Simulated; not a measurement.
# MgMe2 (C2H6Mg): inputs that go wrong

3 inputs were typed for MgMe2 (C2H6Mg). Each is run as it stands; the log then has to tell whether the result can be used.

The runs use an electronic-structure code, Gaussian basis; the settings change from run to run.

### Step 1. The geometry

The structure was relaxed beforehand with B3LYP-D4 in a triple-zeta def2 set.

9 atoms, charge 0, spin multiplicity 1.

Atoms are counted from 1 here; the program's logs count them from 0.

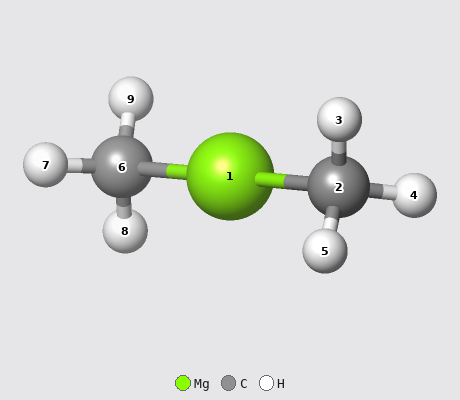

The geometry (magnesium green, carbon grey, hydrogen white); atoms are numbered from 1 in the order of the file.

### Step 2. Attempt 1

Input file in.yaml:

```yaml
crystal:
  periodic: [false, false, false]
  atoms:
    - {symbol: Mg, position_ang: [0.003531, 0.004040, 0.000026]}
    - {symbol: C, position_ang: [-0.003118, -0.014240, 2.093835]}
    - {symbol: H, position_ang: [-0.434670, 0.902285, 2.508318]}
    - {symbol: H, position_ang: [1.007309, -0.106554, 2.504374]}
    - {symbol: H, position_ang: [-0.587321, -0.850796, 2.490219]}
    - {symbol: C, position_ang: [0.003884, 0.015124, -2.093826]}
    - {symbol: H, position_ang: [-1.012561, 0.017693, -2.500054]}
    - {symbol: H, position_ang: [0.510601, -0.863682, -2.505019]}
    - {symbol: H, position_ang: [0.512344, 0.896151, -2.497863]}
basis:
  gaussian: {orbitals: def2-TZVP, fitting: {mean_field: cc-pVTZ-jkfit}}
total_charge: -1
magnetization: {spin_polarized: true, initial_magnetization: 1}
hamiltonian: {xc: {name: HF}}
correlation: {method: bccd_t}
```

Command:

```bash
$ dft run in.yaml --threads 4 --pin off --events-out ev --progress --plain --max-ram 3916MiB
```

Standard output:

```text
Functional definition: HF
  name "HF"
  cite "Fock, Z. Phys. 61, 126 (1930) doi:10.1007/BF01340294"
  parent pbe
  exchange = exact_x
  correlation = 0
Error: <dir> the basis set cc-pVTZ-JKFIT has no functions for Mg
```

It took 0.1 s on 4 threads of Intel Xeon at 2.70GHz, shared host.

What is wrong: The program refused the input. The fitting set named has no entry for an element of this molecule. Cure: leave the fitting key out, or name a set that covers all elements and suits the basis. The input also asks for charge -1 and multiplicity 2, not those of the species named; set them back first.

### Step 3. Attempt 2

Input file in.yaml:

```yaml
crystal:
  periodic: [false, false, false]
  atoms:
    - {symbol: Mg, position_ang: [0.002472, 0.002424, 0.000018]}
    - {symbol: C, position_ang: [-0.002182, -0.009968, 1.256301]}
    - {symbol: H, position_ang: [-0.304269, 0.631599, 1.755822]}
    - {symbol: H, position_ang: [0.604385, -0.063933, 1.753062]}
    - {symbol: H, position_ang: [-0.411125, -0.595557, 1.743154]}
    - {symbol: C, position_ang: [0.002331, 0.009075, -1.465678]}
    - {symbol: H, position_ang: [-0.607536, 0.010616, -1.500032]}
    - {symbol: H, position_ang: [0.357421, -0.604577, -1.753513]}
    - {symbol: H, position_ang: [0.307407, 0.627305, -1.498718]}
basis:
  gaussian: {orbitals: "6-31G*"}
hamiltonian: {xc: {name: revPBE0}}
scf: {lower_state_search: off}
```

Same command.

Standard output, shortened:

```text
Functional definition: revPBE0
  name "revPBE0"
  cite "Zhang & Yang, Phys. Rev. Lett. 80, 890 (1998) doi:10.1103/PhysRevLett.80.890"
  cite "Adamo & Barone, J. Chem. Phys. 110, 6158 (1999) doi:10.1063/1.478522"
  cite "Perdew, Burke & Ernzerhof, Phys. Rev. Lett. 77, 3865 (1996) doi:10.1103/PhysRevLett.77.3865"
[...]
615 factors; integrals over basis functions are off by at most 3.7e-4 eV
[...]
mean field -7565.82109038 eV, -278.0387967739 hartree, gradient 2.7e-6 eV, S^2 0.000000; 0 other end points of the search recorded, 0 dependent functions left out
reference -7565.82114831 eV, -278.0387989027 hartree; 15, 15 occupied and 46, 46 virtual orbitals, 615 factors
Total energy: -7565.82114831 eV, -278.0387989027 hartree
Checks for a lower state left out: stability, starts, cluster_reference, orbital_swaps, neighbouring_geometries, increment
```

Wall time 0.55 s (4 threads of Intel Xeon at 2.70GHz, shared host).

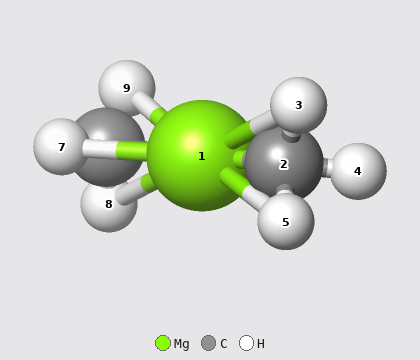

The geometry of this input.

**Diagnosis.** The run converged, but a converged run isn't a right one. The geometry is squeezed well below its size. The shortest distance is 0.61 Å (C6–H7), against 1.09 Å in the relaxed molecule. Its energy is no property of the relaxed molecule. Cure: use the relaxed coordinates.

### Step 4. Attempt 3

Input file in.yaml:

```yaml
crystal:
  periodic: [false, false, false]
  atoms:
    - {symbol: Mg, position_ang: [0.001798, 0.006925, 0.024269]}
    - {symbol: C, position_ang: [-0.003085, -0.003992, 2.138652]}
    - {symbol: H, position_ang: [-0.477323, 0.890445, 2.506761]}
    - {symbol: H, position_ang: [0.948926, -0.072953, 2.501307]}
    - {symbol: H, position_ang: [-0.590077, -0.858462, 2.450899]}
    - {symbol: C, position_ang: [0.011213, 0.041024, -2.182510]}
    - {symbol: H, position_ang: [-0.956849, -0.009441, -2.501689]}
    - {symbol: H, position_ang: [0.520106, -0.830171, -2.556317]}
    - {symbol: H, position_ang: [0.495199, 0.890759, -2.514310]}
basis:
  gaussian: {orbitals: cc-pVDZ}
hamiltonian: {xc: {name: HF}}
correlation: {active_space: {window: {electrons: 40, orbitals: 30}}}
scf: {omitted_lower_state_checks: [starts]}
```

Same command.

Standard output:

```text
Functional definition: HF
  name "HF"
  cite "Fock, Z. Phys. 61, 126 (1930) doi:10.1007/BF01340294"
  parent pbe
  exchange = exact_x
  correlation = 0
these checks for a lower state are left out or cut short: starts
682 factors; integrals over basis functions are off by at most 1.1e-3 eV
mean field evaluation 1: about -7583.5679 eV, gradient 3.3e1 eV
mean field evaluation 2: about -7583.5892 eV, gradient 3.3e1 eV
mean field evaluation 4: about -7586.4801 eV, gradient 2.2e0 eV
mean field evaluation 8: about -7586.5040 eV, gradient 3.8e-4 eV
mean field -7586.50400907 eV, -278.7988800162 hartree, gradient 2.2e-6 eV, S^2 0.000000; 0 other end points of the search recorded, 0 dependent functions left out
reference -7586.50400907 eV, -278.7988800162 hartree; 15, 15 occupied and 61, 61 virtual orbitals, 682 factors
Error: 40 electrons in 30 orbitals form no window around the highest filled level of the reference
```

Run time: 0.45 s. Hardware: 4 threads of Intel Xeon at 2.70GHz, shared host.

What is wrong: The run stopped with an error. The active space doesn't fit the electrons. Its coordinates are also moved off the relaxed structure. Cure: choose a window whose electrons and orbitals fit the reference.

### Step 5. Summary

```csv
attempt,level,ended,cause,time
1,BCCD(T)/def2-TZVP,refused,the fitting set named has no entry for an element of this molecule,0.1 s
2,revPBE0/6-31G*,converged,the geometry is squeezed well below its size,0.55 s
3,HF/cc-pVDZ,stopped by an error,the active space doesn't fit the electrons,0.45 s
```

1 refused, 1 converged, 1 stopped by an error. A refusal costs next to no computing time. The dangerous case is the input that converges on a wrong geometry, charge, spin, basis or grid: often only a look at the input shows it.
